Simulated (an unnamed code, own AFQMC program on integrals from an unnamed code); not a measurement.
# C₂H₂ (singlet): AFQMC on the coupled-cluster ladder at distance C1–C2 = 3.984 Å, cc-pVDZ

How near does AFQMC come to the top of the ladder for C₂H₂ (singlet)?

Program: unnamed code, Gaussian basis, and an in-house AFQMC program on its integrals; all values are calculated. Level of theory: cc-pVDZ, frozen cores. These are calculated values, not measurements.

Plan: PBE (unrestricted); r2SCAN (unrestricted); PBE0 (unrestricted); B3LYP (unrestricted); wB97M-V (unrestricted); B2PLYP (unrestricted); CCSD(T) on RHF; CCSDT(Q) on RHF; Phaseless AFQMC, CISD trial on RHF; Phaseless AFQMC, single-determinant trial on RHF; UHF; CCSD(T) on UHF; CCSDT(Q) on UHF; Phaseless AFQMC, CISD trial on UHF; Phaseless AFQMC, single-determinant trial on UHF.

4 further runs of the same task are left out: 1 for a known fault of the program, 3 that didn't finish.

## (1) The geometry

The geometry derives from a PBE0/def2-TZVP stationary point (not a proven minimum). One bond is set to the value named and the two fragments are kept rigid.

4 atoms, charge 0, spin multiplicity 1.

Atoms are counted from 1 here; the program's logs count them from 0.

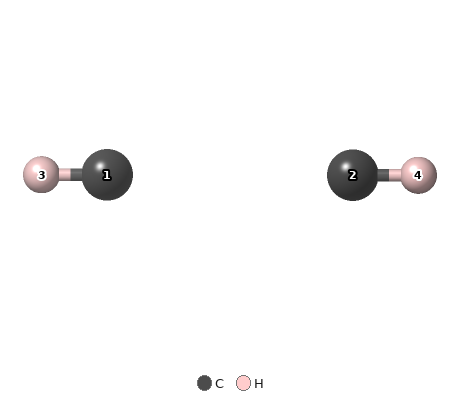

The structure; carbon dark grey, hydrogen pink; atoms are numbered from 1 in the order of the file.

## (2) PBE (unrestricted)

Input file in.yaml:

```yaml
crystal:
  periodic: [false, false, false]
  atoms:
    - {symbol: C, position_ang: [0.000000, 0.000000, 1.992000]}
    - {symbol: C, position_ang: [0.000000, 0.000000, -1.992000]}
    - {symbol: H, position_ang: [0.000000, 0.000000, 3.056687]}
    - {symbol: H, position_ang: [0.000000, 0.000000, -3.056687]}
basis:
  gaussian: {orbitals: cc-pVDZ}
magnetization: {spin_polarized: true, initial_magnetization: 0}
hamiltonian: {xc: {name: PBE}}
output: {orbitals: {seedname: orbitals}}
```

Run with:

```
> dft run in.yaml --threads 1 --pin off --events-out ev --progress --plain --max-ram 1382MiB
```

Log:

```text
Functional definition: PBE
  name "PBE"
  cite "Perdew, Burke & Ernzerhof, Phys. Rev. Lett. 77, 3865 (1996) doi:10.1103/PhysRevLett.77.3865"
  parent pbe
  parameter kappa = 0.804
  parameter beta = 0.06672455060314922
  exchange = pbe_x(kappa = kappa, mu = beta*pi^2/3)
  correlation = pbe_c(beta = beta)
476 factors; their error is unknown
mean field evaluation 1: about -2088.1801 eV, gradient 1.3e1 eV
mean field evaluation 2: about -2088.4684 eV, gradient 1.1e1 eV
mean field evaluation 4: about -2084.8749 eV, gradient 2.0e1 eV
mean field evaluation 8: about -2089.3009 eV, gradient 1.3e0 eV
mean field evaluation 16: about -2089.5056 eV, gradient 1.3e0 eV
mean field evaluation 32: about -2090.5375 eV, gradient 7.1e-1 eV
mean field evaluation 64: about -2090.5759 eV, gradient 1.1e-3 eV
mean field evaluation 96: about -2090.5384 eV, gradient 9.6e-3 eV
mean field evaluation 128: about -2088.1801 eV, gradient 1.3e1 eV
mean field evaluation 160: about -2090.0193 eV, gradient 1.1e-1 eV
mean field evaluation 192: about -2090.1022 eV, gradient 5.4e-1 eV
mean field evaluation 224: about -2090.5469 eV, gradient 7.7e-1 eV
mean field evaluation 256: about -2079.0652 eV, gradient 2.0e1 eV
mean field evaluation 288: about -2085.6531 eV, gradient 1.2e1 eV
mean field evaluation 320: about -2090.5423 eV, gradient 6.8e-2 eV
mean field -2090.57587135 eV, -76.8272462289 hartree, gradient 8.3e-6 eV, S^2 1.346661; 26 other end points of the search recorded, 0 dependent functions left out
reference -2090.57589662 eV, -76.8272471574 hartree; 7, 7 occupied and 31, 31 virtual orbitals, 476 factors
Total energy: -2090.57589662 eV, -76.8272471574 hartree
```

It took 13 s on 1 thread of Arm Neoverse V2, shared host.

From the report: ⟨S²⟩ of the determinant 1.347 (pure singlet: 0.00). The determinant is far from a pure spin state, so its energy mixes those of several spin states (harmless only where they are near-degenerate, as at dissociation).

## (3) r2SCAN (unrestricted)

Edit in.yaml of step 2 so:

```diff
@@ -10,3 +10,2 @@
 magnetization: {spin_polarized: true, initial_magnetization: 0}
-hamiltonian: {xc: {name: PBE}}
-output: {orbitals: {seedname: orbitals}}
+hamiltonian: {xc: {name: r2SCAN}}
```

Same command.

Log, shortened:

```text
Functional definition: r2SCAN
  name "r2SCAN"
  cite "Furness, Kaplan, Ning, Perdew & Sun, J. Phys. Chem. Lett. 11, 8208 (2020) doi:10.1021/acs.jpclett.0c02405"
  cite "Furness, Kaplan, Ning, Perdew & Sun, J. Phys. Chem. Lett. 11, 9248 (2020) doi:10.1021/acs.jpclett.0c03077"
  parent r2scan
[...]
476 factors; their error is unknown
[...]
mean field -2092.55983206 eV, -76.9001554401 hartree, gradient 9.9e-6 eV, S^2 1.717356; 22 other end points of the search recorded, 0 dependent functions left out
reference -2092.55984059 eV, -76.9001557535 hartree; 7, 7 occupied and 31, 31 virtual orbitals, 476 factors
Total energy: -2092.55984059 eV, -76.9001557535 hartree
```

It took 24 s on 1 thread of Arm Neoverse V2, shared host.

From the report: ⟨S²⟩ of the determinant 1.717 (pure singlet: 0.00). The determinant is far from a pure spin state, so its energy mixes those of several spin states (harmless only where they are near-degenerate, as at dissociation).

## (4) PBE0 (unrestricted)

Edit in.yaml of step 3 so:

```diff
@@ -10,2 +10,3 @@
 magnetization: {spin_polarized: true, initial_magnetization: 0}
-hamiltonian: {xc: {name: r2SCAN}}
+hamiltonian: {xc: {name: PBE0}}
+output: {orbitals: {seedname: orbitals}}
```

The command is unchanged.

Log, shortened:

```text
Functional definition: PBE0
  name "PBE0"
  cite "Adamo & Barone, J. Chem. Phys. 110, 6158 (1999) doi:10.1063/1.478522"
  cite "Perdew, Burke & Ernzerhof, Phys. Rev. Lett. 77, 3865 (1996) doi:10.1103/PhysRevLett.77.3865"
  parent pbe
[...]
354 factors; integrals over basis functions are off by at most 7.2e-4 eV
[...]
mean field -2091.15177383 eV, -76.8484102545 hartree, gradient 2.8e-6 eV, S^2 1.404269; 16 other end points of the search recorded, 0 dependent functions left out
reference -2091.15179342 eV, -76.8484109744 hartree; 7, 7 occupied and 31, 31 virtual orbitals, 354 factors
Total energy: -2091.15179342 eV, -76.8484109744 hartree
```

It took 8 s on 1 thread of Arm Neoverse V2, shared host.

From the report: ⟨S²⟩ of the determinant 1.404 (pure singlet: 0.00). The determinant is far from a pure spin state, so its energy mixes those of several spin states (harmless only where they are near-degenerate, as at dissociation).

## (5) B3LYP (unrestricted)

Edit in.yaml of step 4 so:

```diff
@@ -10,3 +10,2 @@
 magnetization: {spin_polarized: true, initial_magnetization: 0}
-hamiltonian: {xc: {name: PBE0}}
-output: {orbitals: {seedname: orbitals}}
+hamiltonian: {xc: {name: B3LYP}}
```

The command is unchanged.

Log, shortened:

```text
Functional definition: B3LYP
  name "B3LYP"
  cite "Stephens, Devlin, Chabalowski & Frisch, J. Phys. Chem. 98, 11623 (1994) doi:10.1021/j100096a001"
  cite "Becke, Phys. Rev. A 38, 3098 (1988) doi:10.1103/PhysRevA.38.3098"
  cite "Lee, Yang & Parr, Phys. Rev. B 37, 785 (1988) doi:10.1103/PhysRevB.37.785"
  cite "Vosko, Wilk & Nusair, Can. J. Phys. 58, 1200 (1980) doi:10.1139/p80-159"
[...]
354 factors; integrals over basis functions are off by at most 7.2e-4 eV
[...]
mean field -2094.19965943 eV, -76.9604179844 hartree, gradient 9.8e-6 eV, S^2 1.099656; 24 other end points of the search recorded, 0 dependent functions left out
reference -2094.19984381 eV, -76.9604247605 hartree; 7, 7 occupied and 31, 31 virtual orbitals, 354 factors
Total energy: -2094.19984381 eV, -76.9604247605 hartree
```

It took 9.5 s on 1 thread of Arm Neoverse V2, shared host.

From the report: ⟨S²⟩ of the determinant 1.100 (pure singlet: 0.00). The determinant is far from a pure spin state, so its energy mixes those of several spin states (harmless only where they are near-degenerate, as at dissociation).

## (6) wB97M-V (unrestricted)

Edit in.yaml of step 5 so:

```diff
@@ -10,2 +10,3 @@
 magnetization: {spin_polarized: true, initial_magnetization: 0}
-hamiltonian: {xc: {name: B3LYP}}
+hamiltonian: {xc: {name: wB97M-V}}
+output: {orbitals: {seedname: orbitals}}
```

Same command.

Log, shortened:

```text
Functional definition: wB97M-V
  name "wB97M-V"
  cite "Mardirossian & Head-Gordon, J. Chem. Phys. 144, 214110 (2016) doi:10.1063/1.4952647"
  cite "Becke, J. Chem. Phys. 107, 8554 (1997) doi:10.1063/1.475007"
  cite "Vydrov & Van Voorhis, J. Chem. Phys. 133, 244103 (2010) doi:10.1063/1.3521275"
  # Of w^i u^j: cxij and so on, Table III.
[...]
  gx(w, u) = 1 - cx + cx01*u + cx10*w
  gss(w, u) = css00 + css04*u^4 + css10*w + css20*w^2 + css43*w^4*u^3
  gos(w, u) = cos00 + cos10*w + (cos20 + cos21*u)*w^2 + (cos60 + cos61*u)*w^6
[...]
      + integral(e_c_pw_mod_opposite_spin*gos(b97_w_opposite, b97_u_opposite)) + vv10(b, c)
354 factors; integrals over basis functions are off by at most 7.2e-4 eV
118 factors; integrals over basis functions are off by at most 4.0e-5 eV
[...]
mean field -2092.96675853 eV, -76.9151097122 hartree, gradient 7.6e-6 eV, S^2 1.003029; 9 other end points of the search recorded, 0 dependent functions left out
reference -2092.96678918 eV, -76.9151108385 hartree; 7, 7 occupied and 31, 31 virtual orbitals, 354 factors
Total energy: -2092.96678918 eV, -76.9151108385 hartree
```

Wall time 16 s (1 thread of Arm Neoverse V2, shared host).

From the report: ⟨S²⟩ of the determinant 1.003 (pure singlet: 0.00). The determinant is far from a pure spin state, so its energy mixes those of several spin states (harmless only where they are near-degenerate, as at dissociation).

## (7) B2PLYP (unrestricted)

Edit in.yaml of step 6 so:

```diff
@@ -10,3 +10,3 @@
 magnetization: {spin_polarized: true, initial_magnetization: 0}
-hamiltonian: {xc: {name: wB97M-V}}
-output: {orbitals: {seedname: orbitals}}
+hamiltonian: {xc: {name: B2PLYP}}
+correlation: {electrons: outside_noble_gas}
```

Launched as before.

Log, shortened:

```text
Functional definition: B2PLYP
  name "B2PLYP"
  cite "Grimme, J. Chem. Phys. 124, 034108 (2006) doi:10.1063/1.2148954"
  cite "Becke, Phys. Rev. A 38, 3098 (1988) doi:10.1103/PhysRevA.38.3098"
  cite "Lee, Yang & Parr, Phys. Rev. B 37, 785 (1988) doi:10.1103/PhysRevB.37.785"
[...]
354 factors; integrals over basis functions are off by at most 7.2e-4 eV
[...]
mean field -2090.39364201 eV, -76.8205494242 hartree, gradient 6.2e-9 eV, S^2 1.359070; 12 other end points of the search recorded, 0 dependent functions left out
2 core orbitals not correlated: weight in the atoms' cores, before any rotation towards them, 1.000 or more for the frozen orbitals, at most 0.000 for the correlated occupied ones
reference -2090.39376280 eV, -76.8205538629 hartree; 5, 5 occupied and 31, 31 virtual orbitals, 354 factors
second order -5.04825083 eV of doubles, -0.00000000 eV of singles
Total energy: -2091.75679052 eV, -76.8706442079 hartree
```

Wall time 7 s (1 thread of Arm Neoverse V2, shared host).

From the report: ⟨S²⟩ of the determinant 1.359 (pure singlet: 0.00). The determinant is far from a pure spin state, so its energy mixes those of several spin states (harmless only where they are near-degenerate, as at dissociation).

## (8) CCSD(T) on RHF

Edit in.yaml of step 7 so:

```diff
@@ -9,4 +9,3 @@
   gaussian: {orbitals: cc-pVDZ}
-magnetization: {spin_polarized: true, initial_magnetization: 0}
-hamiltonian: {xc: {name: B2PLYP}}
-correlation: {electrons: outside_noble_gas}
+magnetization: {spin_polarized: false}
+correlation: {method: ccsd_t, electrons: outside_noble_gas, hamiltonian_folder: ham}
```

Same command.

Log, shortened:

```text
Functional definition: HF
  name "HF"
  cite "Fock, Z. Phys. 61, 126 (1930) doi:10.1007/BF01340294"
  parent pbe
[...]
354 factors; integrals over basis functions are off by at most 7.2e-4 eV
[...]
mean field -2077.04993429 eV, -76.3301772103 hartree, gradient 1.2e-6 eV, S^2 0.000000; 9 other end points of the search recorded, 0 dependent functions left out; unrestricted orbitals would lower it
[...]
determinant -2077.04993429 eV, -76.3301772103 hartree, with singles and doubles -2086.57445977 eV, -76.6801970655 hartree
determinant -2076.83576509 eV, -76.3223066371 hartree, with singles and doubles -2086.48436870 eV, -76.6768862798 hartree
determinant -2077.04993429 eV, -76.3301772103 hartree, with singles and doubles -2087.60052429 eV, -76.7179042411 hartree
determinant -2076.83576509 eV, -76.3223066371 hartree, with singles and doubles -2087.58254624 eV, -76.7172435602 hartree
determinant -2063.42826497 eV, -75.8295900956 hartree, with singles and doubles -2084.84166112 eV, -76.6165178898 hartree
determinant -2063.42826497 eV, -75.8295900956 hartree, with singles and doubles -2089.98731530 eV, -76.8056171930 hartree
unrestricted determinant -2083.35693078 eV, -76.5619550562 hartree, S^2 3.0071
2 core orbitals not correlated: weight in the atoms' cores, before any rotation towards them, 1.000 or more for the frozen orbitals, at most 0.000 for the correlated occupied ones
reference -2077.04993429 eV, -76.3301772103 hartree; 5, 5 occupied and 31, 31 virtual orbitals, 354 factors
second order -9.53457938 eV of doubles, -0.00000000 eV of singles
cycle   1  -7.06925601 eV  change    -2.1e0 eV  update   1.6e-1
[...]
cycle  22  -10.55058455 eV  change   -1.1e-6 eV  update   5.0e-7
perturbative correction -1.33465217 eV, -0.0490475626 hartree
WARN: these amplitudes may be one of several solutions (largest doubles amplitude 0.84, level shift 12.04 eV)
Total energy: -2088.93517102 eV, -76.7669516038 hartree
```

Wall time 2.4 s (1 thread of Arm Neoverse V2, shared host).

From the report: correlation -11.8852 eV; T1 0.032; largest double amplitude 0.84. The report flags that the cluster equations may have other roots.

This run also writes the integrals to the folder ham.

## (9) CCSDT(Q) on RHF

Edit in.yaml of step 8 so:

```diff
@@ -10,2 +10,2 @@
 magnetization: {spin_polarized: false}
-correlation: {method: ccsd_t, electrons: outside_noble_gas, hamiltonian_folder: ham}
+correlation: {method: ccsdt_q, electrons: outside_noble_gas}
```

The command is unchanged.

Log, shortened:

```text
Functional definition: HF
  name "HF"
  cite "Fock, Z. Phys. 61, 126 (1930) doi:10.1007/BF01340294"
  parent pbe
[...]
636 factors; integrals over basis functions are off by at most 2.4e-7 eV
[...]
mean field -2077.04997149 eV, -76.3301785771 hartree, gradient 1.8e-6 eV, S^2 0.000000; 9 other end points of the search recorded, 0 dependent functions left out; unrestricted orbitals would lower it
[...]
determinant -2077.04997149 eV, -76.3301785771 hartree, with singles and doubles -2086.57451213 eV, -76.6801989896 hartree
determinant -2076.83579261 eV, -76.3223076486 hartree, with singles and doubles -2086.48441962 eV, -76.6768881509 hartree
determinant -2077.04997149 eV, -76.3301785771 hartree, with singles and doubles -2087.60057132 eV, -76.7179059694 hartree
determinant -2076.83579261 eV, -76.3223076486 hartree, with singles and doubles -2087.58259227 eV, -76.7172452516 hartree
determinant -2063.42836028 eV, -75.8295935985 hartree, with singles and doubles -2084.84075254 eV, -76.6164845002 hartree
determinant -2063.42836028 eV, -75.8295935985 hartree, with singles and doubles -2089.98728716 eV, -76.8056161588 hartree
unrestricted determinant -2083.35695135 eV, -76.5619558122 hartree, S^2 3.0071
2 core orbitals not correlated: weight in the atoms' cores, before any rotation towards them, 1.000 or more for the frozen orbitals, at most 0.000 for the correlated occupied ones
reference -2077.04997149 eV, -76.3301785771 hartree; 5, 5 occupied and 31, 31 virtual orbitals, 636 factors
second order -9.53464291 eV of doubles, -0.00000000 eV of singles
cycle   1  -7.06928260 eV  change    -2.1e0 eV  update   1.6e-1
[...]
cycle  44  -11.45877507 eV  change   -1.1e-6 eV  update   1.4e-7
perturbative correction -0.02771506 eV, -0.0010185098 hartree
WARN: these amplitudes may be one of several solutions (largest doubles amplitude 0.98, level shift 12.04 eV)
Total energy: -2088.53646162 eV, -76.7522993036 hartree
```

It took 8 s on 1 thread of Arm Neoverse V2, shared host.

From the report: correlation -11.4865 eV; T1 0.034; largest double amplitude 0.98. The report flags that the cluster equations may have other roots.

## (10) Phaseless AFQMC, CISD trial on RHF

It reads the integrals that the CCSD(T) run on this determinant wrote.

Run with:

```
> afqmc ham --method phaseless --trial cisd --walkers 60 --populations 1 --least-time 40 --time-step 0.005 --steps-per-block 50 --equilibration-blocks 40 --max-blocks 300 --target-error 0.00076 --factor-cut 1e-05 --seed 6587 --release-times 0.24,0.51,0.99,1.62,2.4 --release-step 0.03 --release-every 4 --taylor-order 6
```

Log:

```text
orbitals 36  electrons 5 5  factors 241 of 354
reference energy -76.33017721 Eh
CCSD correlation -0.38772657 Eh in 17 cycles, weight of the determinant in the CISD state 0.5308
energy of the start -76.717904 Eh
 block  time / (1/Eh)  mean weight  energy / Eh
     1     0.250  1.0022  -76.707734
     2     0.500  0.9959  -76.711046
     3     0.750  0.9997  -76.714522
     4     1.000  1.0006  -76.720453
     5     1.250  1.0004  -76.726889
     6     1.500  1.0019  -76.729172
     7     1.750  1.0004  -76.731445
     8     2.000  1.0023  -76.716011
     9     2.250  1.0002  -76.717499
    10     2.500  1.0012  -76.727663
    17     4.250  0.9990  -76.755381
    25     6.250  1.0000  -76.747767
    33     8.250  1.0019  -76.734734
    41    10.250  1.0007  -76.721626
    49    12.250  0.9988  -76.728138
    57    14.250  1.0000  -76.738393
    65    16.250  1.0006  -76.754002
    73    18.250  1.0013  -76.772387
    81    20.250  1.0004  -76.729575
    89    22.250  1.0002  -76.724432
    97    24.250  1.0002  -76.743364
   105    26.250  0.9976  -76.720977
   113    28.250  1.0010  -76.766035
   121    30.250  0.9972  -76.743827
   129    32.250  0.9995  -76.755442
   137    34.250  1.0020  -76.724254
   145    36.250  1.0029  -76.729713
   153    38.250  1.0010  -76.748880
   161    40.250  1.0023  -76.718243
   169    42.250  0.9984  -76.753426
   177    44.250  1.0006  -76.769433
   185    46.250  1.0009  -76.731084
   193    48.250  0.9992  -76.714627
   201    50.250  1.0001  -76.736059
   209    52.250  1.0003  -76.716892
   217    54.250  1.0022  -76.707202
   225    56.250  1.0012  -76.745272
   233    58.250  0.9984  -76.741625
   241    60.250  1.0002  -76.741629
   249    62.250  1.0012  -76.736724
   257    64.250  1.0006  -76.748920
   265    66.250  0.9967  -76.743266
   273    68.250  0.9986  -76.721073
   281    70.250  1.0003  -76.743302
   289    72.250  0.9996  -76.715211
   297    74.250  0.9978  -76.735583
   305    76.250  0.9990  -76.732452
   313    78.250  0.9977  -76.720352
   321    80.250  1.0011  -76.741134
   329    82.250  1.0008  -76.741480
   337    84.250  0.9993  -76.735068
blocks merged  error / Eh  count
     1  0.000984  300
     2  0.001205  150
     4  0.001416  75
     8  0.001693  37
    16  0.001567  18
    32  0.001764  9
released: time / (1/Eh)  energy / Eh  error  mean overlap
  0.24  -76.739773  0.002262  1.0019
  0.51  -76.741180  0.001820  0.9926
  0.99  -76.745127  0.002400  0.9995
  1.62  -76.751902  0.002930  0.9499
  2.40  -76.754127  0.005858  0.9033
energy -76.738974 +/- 0.001693 Eh
```

Energy -2088.1739 ± 0.0461 eV. Caveats: constraint bias not in the error; error above the target; other roots.

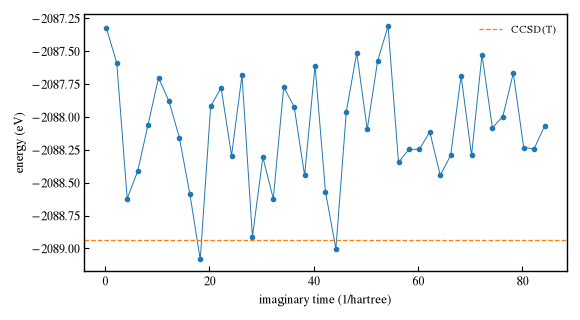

Block energies along the walk.

## (11) Phaseless AFQMC, single-determinant trial on RHF

It reads the integrals that the CCSD(T) run on this determinant wrote.

Run with:

```
> afqmc ham --method phaseless --trial hf --walkers 120 --populations 1 --least-time 40 --time-step 0.005 --steps-per-block 20 --equilibration-blocks 160 --max-blocks 600 --target-error 0.00228 --factor-cut 1e-05 --seed 8703 --taylor-order 6
```

Log:

```text
orbitals 36  electrons 5 5  factors 241 of 354
reference energy -76.33017721 Eh
CCSD correlation -0.38772657 Eh in 17 cycles, weight of the determinant in the CISD state 0.5308
energy of the start -76.330177 Eh
 block  time / (1/Eh)  mean weight  energy / Eh
     1     0.100  1.0009  -76.380467
     2     0.200  1.0021  -76.420994
     3     0.300  1.0012  -76.450918
     4     0.400  1.0001  -76.479641
     5     0.500  1.0017  -76.510132
     6     0.600  1.0016  -76.516441
     7     0.700  1.0005  -76.526817
     8     0.800  1.0008  -76.546688
     9     0.900  1.0002  -76.556052
    10     1.000  1.0003  -76.549972
    20     2.000  1.0002  -76.664250
    39     3.900  0.9982  -76.698200
    58     5.800  1.0010  -76.662913
    77     7.700  1.0022  -76.644937
    96     9.600  1.0010  -76.610711
   115    11.500  1.0006  -76.640290
   134    13.400  1.0014  -76.717439
   153    15.300  0.9986  -76.668217
   172    17.200  1.0004  -76.629086
   191    19.100  0.9995  -76.645229
   210    21.000  1.0003  -76.642009
   229    22.900  1.0011  -76.658913
   248    24.800  0.9988  -76.637778
   267    26.700  1.0004  -76.690550
   286    28.600  1.0011  -76.631549
   305    30.500  1.0021  -76.711983
   324    32.400  1.0007  -76.634767
   343    34.300  1.0034  -76.802829
   362    36.200  1.0020  -76.648724
   381    38.100  1.0040  -76.702215
   400    40.000  1.0002  -76.690479
   419    41.900  1.0014  -76.673910
   438    43.800  1.0004  -76.604687
   457    45.700  0.9999  -76.601874
   476    47.600  1.0010  -76.580212
   495    49.500  0.9982  -76.591034
   514    51.400  1.0004  -76.628867
   533    53.300  1.0015  -76.616053
   552    55.200  1.0014  -76.669563
   571    57.100  0.9970  -76.666474
   590    59.000  0.9981  -76.616670
   609    60.900  1.0033  -76.624720
   628    62.800  0.9999  -76.628835
   647    64.700  0.9984  -76.654860
   666    66.600  0.9993  -76.721019
   685    68.500  0.9983  -76.638025
   704    70.400  1.0007  -76.625440
   723    72.300  1.0027  -76.654350
   742    74.200  0.9981  -76.641395
blocks merged  error / Eh  count
     1  0.001445  600
     2  0.001863  300
     4  0.002347  150
     8  0.002860  75
    16  0.003455  37
    32  0.003654  18
    64  0.003830  9
energy -76.644361 +/- 0.003654 Eh
```

Energy -2085.5993 ± 0.0994 eV. Caveats: constraint bias not in the error; error above the target; other roots.

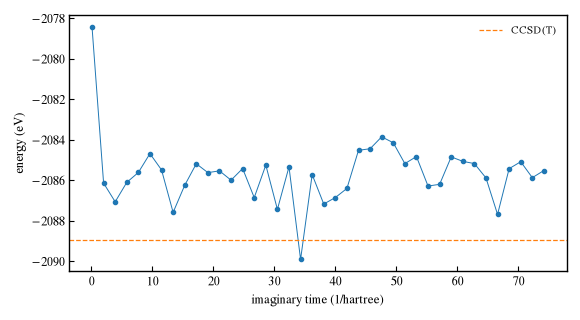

Block energies along the walk.

(Part 1 of 2 ends here.)
